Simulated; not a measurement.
**Preparing KZnF3 (Pm-3m) as a host crystal**

Before any defect goes in: KZnF3 (Pm-3m) at rest, and how it screens a charge.

Calculated with an electronic-structure code; plane-wave PAW DFT, PBEsol; relaxation of the host's cell and atoms, in the first sound run; inputs show where later runs differ.

### 1. The starting structure

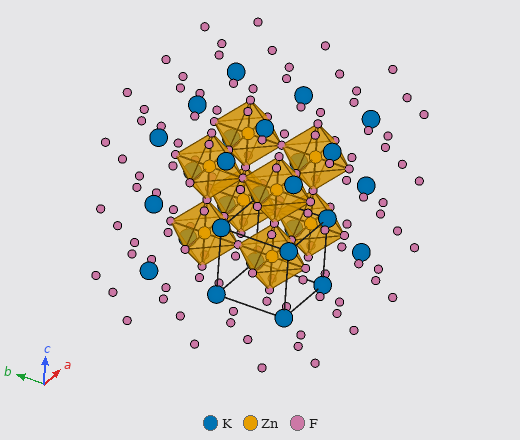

Start, viewed from a free direction; potassium blue, zinc orange, fluorine pink. 2×2×2 cells are drawn. Some periodic images of atoms are drawn too.

### 2. Host cell relaxation

Lattice and positions are set free, within the symmetry that the program keeps.

Contents of cell/input.yaml:

```yaml
crystal:
  lattice:
    - [4.0474168, 0.0, 0.0]
    - [0.0, 4.0474168, 0.0]
    - [0.0, 0.0, 4.0474168]
  atoms:
    - { symbol: K, position: [0.0, 0.0, 0.0] }
    - { symbol: Zn, position: [0.5, 0.5, 0.5] }
    - { symbol: F, position: [0.0, 0.5, 0.5] }
    - { symbol: F, position: [0.5, 0.0, 0.5] }
    - { symbol: F, position: [0.5, 0.5, 0.0] }
basis:
  ecutwfc: 420
  xc_grid: 2
hamiltonian:
  xc: pbesol
kpoints:
  mp_grid: { grid: [7, 7, 7] }
scf:
  occupations: { method: fixed }
  max_iter: 100
relax:
  f_tol: 0.005
  max_steps: 60
  cell: {}
output:
  forces: true
  stress: true
checkpoint:
  write: "../cell.run"
  compress: false
  write_wavefunctions: false
  write_every: 100000
```

On the command line:

```sh
$ dft run input.yaml --threads 4 --pin off --max-ram 6594MiB --backend cpu --events-out ev --progress --plain --runs-dir out
```

Numbers of over 12 decimals in the logs are rounded to 6 here.

The log of the run:

```text
[... repeated set-up lines and file paths are left out, and long positions are rounded to six places ...]
Engine: dft, aarch64-unknown-linux-gnu
Pseudopotentials: kind: paw
Pseudopotential: K, paw, valence charge 9, recommended cutoff 420 eV (normal), K.paw
Pseudopotential: Zn, paw, valence charge 12, recommended cutoff 420 eV (normal), Zn.paw
Pseudopotential: F, paw, valence charge 7, recommended cutoff 420 eV (normal), F.paw
Functional definition: PBEsol
  exchange = pbesol_x
  correlation = pbesol_c
Crystal: 5 atoms, lattice volume = 66.303 Å³
Basis set: ecut = 420 eV, 1309 PW (Γ), exchange–correlation on 60×60×60 points (8 copies of the dense FFT grid, shifted against one another)
Bands: 26, of which v1, the nominal top of the filled ones, is band 21 counted from 1 (20 counted from 0)
Symmetry: 48 space group operations
Space group: Pm-3m (ITA 221), of the structure as read, at distance tolerance 4.0e-5 Å
k-points: 20 of 343
Non-local potential: K, projectors of the file, l = 0: 3, l = 1: 2, l = 2: 2
Non-local potential: Zn, projectors of the file, l = 0: 2, l = 1: 2, l = 2: 3, l = 3: 1
Non-local potential: F, projectors of the file, l = 0: 2, l = 1: 2, l = 2: 1
PAW form: soft (Blöchl's): semilocal exchange-correlation on the pseudo side does not see the compensation charge
PAW frozen core: K, regenerated for the run's functional, and the local potential with it (the file was generated under x = pbe(κ = 0.804, μ = 0.219515), c = pbe(β = 0.066725))
PAW frozen core: Zn, regenerated for the run's functional, and the local potential with it (the file was generated under x = pbe(κ = 0.804, μ = 0.219515), c = pbe(β = 0.066725))
PAW frozen core: F, regenerated for the run's functional, and the local potential with it (the file was generated under x = pbe(κ = 0.804, μ = 0.219515), c = pbe(β = 0.066725))
PAW one-centre angular grid: K, 110 points (default); XC on 64 Gauss nodes
PAW one-centre angular grid: Zn, 590 points (default); XC on 64 Gauss nodes
PAW one-centre angular grid: F, 110 points (default); XC on 64 Gauss nodes
Initial density: superposition of atomic densities (neutral atoms: chi_scale 0, normalization atom), corrected by the library's trained network
Initial wavefunctions: pseudopotential atomic-orbital guess
Functional: x = pbesol(κ = 0.804, μ = 0.123457), c = pbesol(β = 0.046)
SCF iter   1: F=—  HF=-7202.679438 eV  |F-HF|=—  |Δ(HF+E_count)|=         —  Δρ=1.48e-2  dr2=9.09e-2  ethr=1.77e-3  ⟨swp⟩=4.3  Hψ=2234  notcnv=0  defer=39
preconditioner: auto → Resta (q_TF=auto, 2.528 Å⁻¹)  ε∞=4.0  [insulator: Δε(μ)=3.698 eV  Ē_g=17.041 eV  n_scr=18 (ndim 8)  ℏωp=29.6 eV  f_vac=0.047  ε∞_Penn≈4.0]
SCF iter   2: F=—  HF=-7202.652349 eV  |F-HF|=—  |Δ(HF+E_count)|=   2.71e-2  Δρ=2.53e-3  dr2=1.64e-3  ethr=2.16e-4  ⟨swp⟩=2.0  Hψ=1101  notcnv=0  defer=53
SCF iter   3: F=—  HF=-7202.652225 eV  |F-HF|=—  |Δ(HF+E_count)|=   1.24e-4  Δρ=1.09e-3  dr2=5.09e-4  ethr=3.90e-6  ⟨swp⟩=2.3  Hψ=845  notcnv=0  defer=36
automatic band count: iteration 3 solves 25 bands in place of 26: the levels show a gap, and the empty bands left out lie too high to hold charge; the band table lists the bands solved (type scf.n_extra_bands for more)
SCF iter   4: F=—  HF=-7202.652306 eV  |F-HF|=—  |Δ(HF+E_count)|=   8.13e-5  Δρ=4.22e-4  dr2=7.22e-5  ethr=1.21e-6  ⟨swp⟩=2.9  Hψ=944  notcnv=0  defer=35
SCF iter   5: F=—  HF=-7202.652322 eV  |F-HF|=—  |Δ(HF+E_count)|=   1.56e-5  Δρ=1.03e-4  dr2=5.74e-6  ethr=1.72e-7  ⟨swp⟩=2.0  Hψ=764  notcnv=0
SCF iter   6: F=—  HF=-7202.652329 eV  |F-HF|=—  |Δ(HF+E_count)|=   7.51e-6  Δρ=2.82e-5  dr2=6.50e-7  ethr=1.37e-8  ⟨swp⟩=2.0  Hψ=829  notcnv=0  defer=15
SCF iter   7: F=-7202.652330 eV  HF=-7202.652330 eV  |F-HF|=1.09e-8  |Δ(HF+E_count)|=   8.16e-7  Δρ=5.03e-6  dr2=3.01e-8  ethr=2.38e-10  ⟨swp⟩=4.0  Hψ=1768  notcnv=0
SCF 1 converged in 7 iterations: F = -7202.652330 eV  dr2 = 3.01e-8
  greatest PAW one-centre occupation: 0.994 electrons in one spin orbital (limit 2), on the Zn atom at site 1 (counted from 0), in its partial waves of l = 2
relax step   1: F+E_penalty+E_count = -7202.65233022 eV  Δ(F+E_penalty+E_count) = +0.000e0 eV  max|allowed force component| = 5.714e-29 eV/Å  Δτ_max = 0.0000 Å  P = +0.295 GPa  Ω = 66.303 Å³  (7 SCF iters, dr2 threshold 1.00e-7 eV, accepted)
[... the SCF cycles and remarks between the steps are left out from here to the last step ...]
relax step   2: F+E_penalty+E_count = -7202.65194080 eV  Δ(F+E_penalty+E_count) = +3.894e-4 eV  max|allowed force component| = 1.049e-29 eV/Å  Δτ_max = 0.0000 Å  P = +0.116 GPa  Ω = 66.437 Å³  energy of the carried Pulay correction = -5.613e-4 eV  (4 SCF iters, dr2 threshold 2.18e-7 eV, accepted)
relax step   3: F+E_penalty+E_count = -7202.65160718 eV  Δ(F+E_penalty+E_count) = +3.336e-4 eV  max|allowed force component| = 7.520e-30 eV/Å  Δτ_max = 0.0000 Å  P = +0.001 GPa  Ω = 66.524 Å³  energy of the carried Pulay correction = -9.267e-4 eV  (5 SCF iters, dr2 threshold 3.39e-8 eV, accepted)
Initial wavefunctions: pseudopotential atomic-orbital guess (no wavefunctions were taken with the density)
iter 1 solved again at ethr=1.19e-8 eV; its pass at ethr=3.10e-3 eV (dr2=5.00e-6 eV) is discarded
SCF iter   1: F=—  HF=-7202.652875 eV  |F-HF|=—  |Δ(HF+E_count)|=         —  Δρ=4.80e-5  dr2=2.05e-7  ethr=1.19e-8  ⟨swp⟩=3.0  Hψ=3602  notcnv=0  defer=49
SCF iter   2: F=—  HF=-7202.652899 eV  |F-HF|=—  |Δ(HF+E_count)|=   2.41e-5  Δρ=2.41e-5  dr2=8.44e-8  ethr=4.88e-10  ⟨swp⟩=2.0  Hψ=900  notcnv=0  defer=36
SCF iter   3: F=—  HF=-7202.652899 eV  |F-HF|=—  |Δ(HF+E_count)|=   5.00e-8  Δρ=6.33e-6  dr2=4.27e-9  ethr=2.01e-10  ⟨swp⟩=2.0  Hψ=756  notcnv=0  defer=36
SCF iter   4: F=—  HF=-7202.652899 eV  |F-HF|=—  |Δ(HF+E_count)|=   1.75e-9  Δρ=1.02e-6  dr2=4.25e-10  ethr=1.02e-11  ⟨swp⟩=2.0  Hψ=900  notcnv=0  defer=36
SCF iter   5: F=—  HF=-7202.652899 eV  |F-HF|=—  |Δ(HF+E_count)|=  1.22e-10  Δρ=3.39e-7  dr2=3.98e-11  ethr=1.00e-12  ⟨swp⟩=2.4  Hψ=1804  notcnv=0
SCF iter   6: F=-7202.652899 eV  HF=-7202.652899 eV  |F-HF|=6.37e-12  |Δ(HF+E_count)|=  1.44e-10  Δρ=1.99e-7  dr2=1.18e-11  ethr=1.00e-12  ⟨swp⟩=4.0  Hψ=1707  notcnv=0
SCF 4 converged in 6 iterations: F = -7202.652899 eV  dr2 = 1.18e-11
relax step   4: F+E_penalty+E_count = -7202.65289906 eV  Δ(F+E_penalty+E_count) = -1.292e-3 eV  max|allowed force component| = 8.559e-30 eV/Å  Δτ_max = 0.0000 Å  P = +0.027 GPa  Ω = 66.524 Å³  stress off target by 2.69e-2 GPa  SCF on the basis re-selected at this cell (its energy is not comparable with the rows above)  (6 SCF iters)
basis re-selected at this cell: Δ(F+E_penalty+E_count) = -1.292e-3 eV, ΔP = +0.026 GPa vs the last step (what re-selecting the basis moved, of the pressure what is left beyond the Pulay correction that the steps carried, after the strain that the cell walked [...]
SCF converged after 6 iterations
Free energy (F): -7202.652899 eV
Harris-Foulkes:  -7202.652899 eV  (|F-HF|=6.37e-12)
Internal energy: -7202.652899 eV  (E = F + TS)
E sigma→0 (E₀):  -7202.652899 eV
Fermi energy:    3.957858 eV
--- Per-component energies (eV) ---
  E_band       = -153.850937
  E_kinetic    = 1003.896302
  E_local      = -4052.949146  (includes V_loc(G=0)·N_el)
  E_nonlocal   = 860.754117
  E_hartree    = 1595.880447
  E_xc         = -503.783737
  E_vxc        = -519.002256  (∫ρ·V_xc dr)
  E_paw        = -3142.746447  (= ΣΔE_a)
  E_vpaw       = -638.316532  (= ΣTr[D̂ρ^β])
  E_aug_tail   = 0.005705  (compensation charges beyond the density's cutoff)
  E_ewald      = -2964.742709
  E_core_change = 1.032568  (= ΣΔE_core)
  E_smearing   = -0.000000  (= −TS)
  E_closure    = 0.000000  (closes the sum)
  Σ components = -7202.652899   (vs F -7202.652899, Δ=0.00e0)
--- Forces (eV/Å), atoms counted from 1 ---
  atom   1  K     -0.00000000     0.00000000     0.00000000
  atom   2  Zn     0.00000000     0.00000000     0.00000000
  atom   3  F      0.00000000     0.00000000    -0.00000000
  atom   4  F      0.00000000     0.00000000     0.00000000
  atom   5  F      0.00000000     0.00000000    -0.00000000
  max |Σ_I F_I| component: 1.56e-29 eV/Å
--- Stress (GPa, compression-positive) ---
        0.026895      -0.000000       0.000000
       -0.000000       0.026895       0.000000
        0.000000       0.000000       0.026895
  P = ⅓ Tr σ = 0.0269 GPa (0.269 kbar)
--- Relaxed structure (3 steps of the walk, 3 accepted, 1 SCFs on fresh bases) ---
  F+E_penalty+E_count = -7202.65289906 eV   max|allowed force component| = 8.559e-30 eV/Å   (the final SCF, on the basis selected at the relaxed cell)
  cell:  # Å, volume = 66.5244 Å³
    - [4.051914, 0, 0]
    - [0, 4.051914, 0]
    - [0, 0, 4.051914]
  atoms:
    - { symbol: K, position: [0, 0, 0] }
    - { symbol: Zn, position: [0.5, 0.5, 0.5] }
    - { symbol: F, position: [0, 0.5, 0.5] }
    - { symbol: F, position: [0.5, 0, 0.5] }
    - { symbol: F, position: [0.5, 0.5, 0] }
```

Run time: 2.4 s. Hardware: 4 threads of Arm Neoverse V1, shared host; peak memory 0.38 GiB; 8.1 s of CPU time.

The steps of the relaxation:

```tsv
step	energy less that of the first step (eV)	largest force component (eV/Å)	pressure (GPa)	volume (Å³)
1	0.0000	0.0000	0.30	66.30
2	0.0004	0.0000	0.12	66.44
3	0.0007	0.0000	0.00	66.52
4*	-0.0006	0.0000	0.03	66.52
```

Relaxation steps marked * repeat the geometry before them on a plane-wave basis chosen anew for their cell, so energy and pressure can jump there.

Forces are held to the 48 operations that the run works with; a distortion that breaks them can't arise in this run.

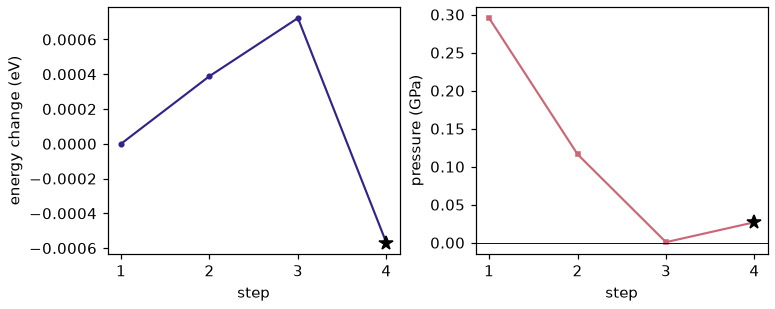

Energy and pressure along the relaxation. Stars mark steps on a basis chosen anew.

```tsv
conventional cell, symmetrised	before	after	change
a (Å)	4.047	4.052	+0.1 %
b (Å)	4.047	4.052	+0.1 %
c (Å)	4.047	4.052	+0.1 %
volume (Å³/atom)	13.26	13.30	+0.3 %
```

The relaxed structure:

```xyz
5
Lattice="4.0519 0.0000 0.0000 0.0000 4.0519 0.0000 0.0000 0.0000 4.0519" Properties=species:S:1:pos:R:3 pbc="T T T"
K     0.0000    0.0000    0.0000
Zn    2.0260    2.0260    2.0260
F     0.0000    2.0260    2.0260
F     2.0260    0.0000    2.0260
F     2.0260    2.0260    0.0000
```

This step gave:

```
pressure : 0.02690 GPa
```

### 3. Dielectric tensors of the host

The response to a uniform electric field gives the electronic dielectric tensor.

This step: plane-wave PAW DFPT, PBEsol; dielectric tensors, Born charges and zone-centre modes of the host.

Contents of eps/input.yaml:

```yaml
crystal:
  lattice:
    - [4.0519144947, 0.0, 0.0]
    - [0.0, 4.0519144947, 0.0]
    - [0.0, 0.0, 4.0519144947]
  atoms:
    - { symbol: K, position: [0.0, 0.0, 0.0] }
    - { symbol: Zn, position: [0.5, 0.5, 0.5] }
    - { symbol: F, position: [0.0, 0.5, 0.5] }
    - { symbol: F, position: [0.5, 0.0, 0.5] }
    - { symbol: F, position: [0.5, 0.5, 0.0] }
basis:
  ecutwfc: 420
hamiltonian:
  xc: pbesol
kpoints:
  mp_grid: { grid: [6, 6, 6] }
scf:
  occupations: { method: fixed }
  max_iter: 100
phonons:
  method: dfpt
  dielectric: true
  rigid_motions: translations
```

The log of the run:

```text
[...]
Crystal: 5 atoms, lattice volume = 66.524 Å³
Basis set: ecut = 420 eV, 1309 PW (Γ), exchange–correlation on 60×60×60 points (8 copies of the dense FFT grid, shifted against one another)
Bands: 26, of which v1, the nominal top of the filled ones, is band 21 counted from 1 (20 counted from 0)
[... 1 set-up line as in the run before ...]
k-points: 80 of 216 (irreducible under 2 space group operations, time reversal used)
[...]
SCF iter   1: F=—  HF=-7202.680222 eV  |F-HF|=—  |Δ(HF+E_count)|=         —  Δρ=1.48e-2  dr2=9.10e-2  ethr=1.77e-3  ⟨swp⟩=4.5  Hψ=8946  notcnv=0  defer=162
[...]
SCF iter   9: F=-7202.653112 eV  HF=-7202.653112 eV  |F-HF|=5.00e-11  |Δ(HF+E_count)|=  4.35e-10  Δρ=3.04e-7  dr2=3.36e-11  ethr=1.00e-12  ⟨swp⟩=11.0  Hψ=12908  notcnv=0
SCF 1 converged in 9 iterations: F = -7202.653112 eV  dr2 = 3.36e-11
[...]
DFPT response loops at Γ: preconditioner auto → none (the input reference at scf.mixing.eps_inf says where Resta's filter doesn't serve); β = 0.50; Broyden in place of MSR1
SCF converged after 9 iterations
Free energy (F): -7202.653112 eV
[...]
Internal energy: -7202.653112 eV  (E = F + TS)
E sigma→0 (E₀):  -7202.653112 eV
Fermi energy:    4.070562 eV
[...]
--- Band table (eV; the first three rows and the last of 80) ---
[...]
[... further k-points left out ...]
--- Phonons (Γ-DFPT): 4 representative perturbations + reference, on 80 of 216 k-points (Σ response iterations 13) ---
  k mesh reduced under 2 symmetry operations, with k and −k counted as one. Each operation leaves every solved perturbation unchanged. A smaller set is not considered because the run solves the response to a homogeneous field
  ASR residual: 9.811e-5 → 0.000e0 eV/Å²; symmetrization residual: 8.241e-6 eV/Å²
  ASR residual per site (eV/Å²): 9.81e-5 6.51e-6 1.09e-5 1.09e-5 1.09e-5
  Γ frequencies (cm⁻¹): 0.00 0.00 0.00 118.55 118.55 118.55 145.39 145.39 145.39 178.22 178.22 178.22 412.62 412.62 412.62
  ε∞ (high-frequency dielectric tensor):
        2.428201    -0.000000     0.000000
       -0.000000     2.428201     0.000000
       -0.000000     0.000000     2.428201
  ε⁰ (static dielectric tensor: ions relaxed, cell fixed):
        9.938616    -0.000000     0.000000
       -0.000000     9.938616     0.000000
        0.000000     0.000000     9.938616
  ε⁰ − ε∞ (ionic part):
        7.510414    -0.000000     0.000000
       -0.000000     7.510414     0.000000
        0.000000     0.000000     7.510414
  softest optical mode at Γ: 118.55 cm⁻¹; the repairs (sum rule, projections) moved no ω² at Γ by more than (1.57 cm⁻¹)²
  Born effective charges Z* (e; rows j = field, columns β = displacement):
    site 0:
         1.20020    0.00000   -0.00000
        -0.00000    1.20020    0.00000
         0.00000   -0.00000    1.20020
    site 1:
         2.31842    0.00000    0.00000
         0.00000    2.31842    0.00000
         0.00000   -0.00000    2.31842
    site 2:
        -1.73309   -0.00000    0.00000
         0.00000   -0.89277    0.00000
         0.00000   -0.00000   -0.89277
    site 3:
        -0.89277   -0.00000   -0.00000
         0.00000   -1.73309   -0.00000
         0.00000   -0.00000   -0.89277
    site 4:
        -0.89277    0.00000   -0.00000
        -0.00000   -0.89277   -0.00000
         0.00000    0.00000   -1.73309
  Z* charge neutrality: 1.775e-5 e pre-enforcement
  k-mesh period / interband length: 24.3 Å / 1.05 Å = 23.17 at k = (0.0000, 0.0000, 0.0000), direct gap 5.525 eV — 14 or more, which is no proof of convergence
  optical modes at Γ without the LO–TO term, one row a degenerate level:
      ω (cm⁻¹)  modes    IR ((D/Å)²/amu)
        118.55      3             4.3816
        145.39      3             0.0000
        178.22      3            10.5399
        412.62      3            10.0681
  optical modes at Γ + LO–TO along q̂ = [1.0000, 0.0000, 0.0000]:
      ω (cm⁻¹)  modes    IR ((D/Å)²/amu)
        118.55      2             2.9211
        134.74      1             0.0542
        145.39      3             0.0000
        178.22      2             7.0266
        270.01      1             2.0117
        412.62      2             6.7121
        484.76      1             6.2640
  optical modes at Γ + LO–TO along q̂ = [0.0000, 1.0000, 0.0000]:
      ω (cm⁻¹)  modes    IR ((D/Å)²/amu)
        118.55      2             2.9211
        134.74      1             0.0542
        145.39      3             0.0000
        178.22      2             7.0266
        270.01      1             2.0117
        412.62      2             6.7121
        484.76      1             6.2640
  optical modes at Γ + LO–TO along q̂ = [0.0000, 0.0000, 1.0000]:
      ω (cm⁻¹)  modes    IR ((D/Å)²/amu)
        118.55      2             2.9211
        134.74      1             0.0542
        145.39      3             0.0000
        178.22      2             7.0266
        270.01      1             2.0117
        412.62      2             6.7121
        484.76      1             6.2640
```

Run time: 30 s. Hardware: 4 threads; peak memory 0.84 GiB; 1.9 min of CPU time.

Electronic dielectric tensor:

```
2.43 0.00 0.00
0.00 2.43 0.00
0.00 0.00 2.43
```

Static dielectric tensor:

```
9.94 0.00 0.00
0.00 9.94 0.00
0.00 0.00 9.94
```

The electronic dielectric tensor is isotropic, 2.43. The static dielectric tensor is isotropic, 9.94.

### 4. What came out

```yaml
primitive_cell_vectors_lengths: 4.052, 4.052, 4.052 Å
electronic_dielectric_constant: 2.43
static_dielectric_constant: 9.94
gap_on_the_k_mesh_of_the_response_run_pbesol: 3.71 eV
```

**Reading.** The cell grew by 0.3 % in volume. The k-mesh can miss the band edges, so this gap is an upper bound at this level. All at zero temperature.

[Logs are printed without paths, hosts, clocks, repeated set-up lines and the standing remarks that a program may print on its own settings, such as how far it seeks lower states.]

[Hosts, paths, dates, database ids (printed as entryN), source tags and the programs' standing remarks are cut or masked in the printed files.]

[Runs of the host that timed out are not shown.]

[For some hosts the program warned that the k-mesh of the response run may be too coarse for force constants and the static dielectric constant; such warnings are not always shown.]
